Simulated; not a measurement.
# CaC₂: electrons along c and perpendicular to it

CaC₂ (space group I4/mmm, No. 139), a = 3.820 Å and c = 6.338 Å. The plot compares the c axis with directions perpendicular to it, at 300 K. Bands from the unnamed code (PBEsol, 16 × 16 × 16 k-points) were interpolated to a fine mesh. Transport follows from them with one relaxation time τ for all states and with bands that stay as they are when carriers are added.

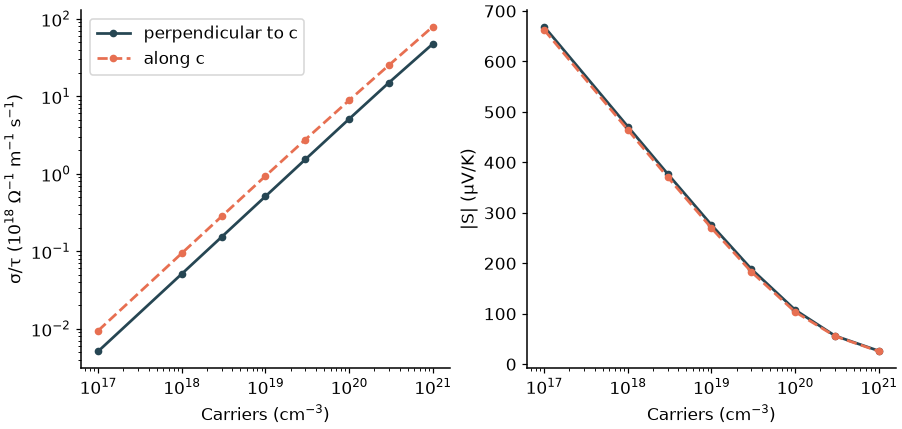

At 10²⁰ electrons per cm³ σ/τ is 1.7 times as large along c as perpendicular to it, while |S| differs by 4 µV/K (108 perpendicular to c, 104 along it). That is typical of a band with unequal masses: the masses set the conductivity in each direction, while the Seebeck coefficient depends mainly on where the Fermi level lies. The ratio is that of σ/τ; a relaxation time that depends on direction would change it. The run says nothing on whether this crystal structure is the stable one.

Values given without a source come from calculations.

Measured cost of this study's runs, whether or not they are used above (unnamed code, PBEsol, CaC2, 3 atoms, cutoff 420 eV), all on 2 threads of Arm Neoverse V2, shared host:

| run | k-mesh | dense mesh | runs | wall time |
| --- | --- | --- | --- | --- |
| SCF | 6×6×6 | – | 1 | 0.61 s |
| cell relaxation | 10×10×10 | – | 2 | 3.3 to 14 s each |
| SCF, dense-mesh levels and bands, from a saved state | 10×10×10 | 16×16×16 | 1 | 5.3 s |
| SCF and states at listed k-points, from a saved state | 10×10×10 | – | 3 | 2.1 to 3.3 s each |
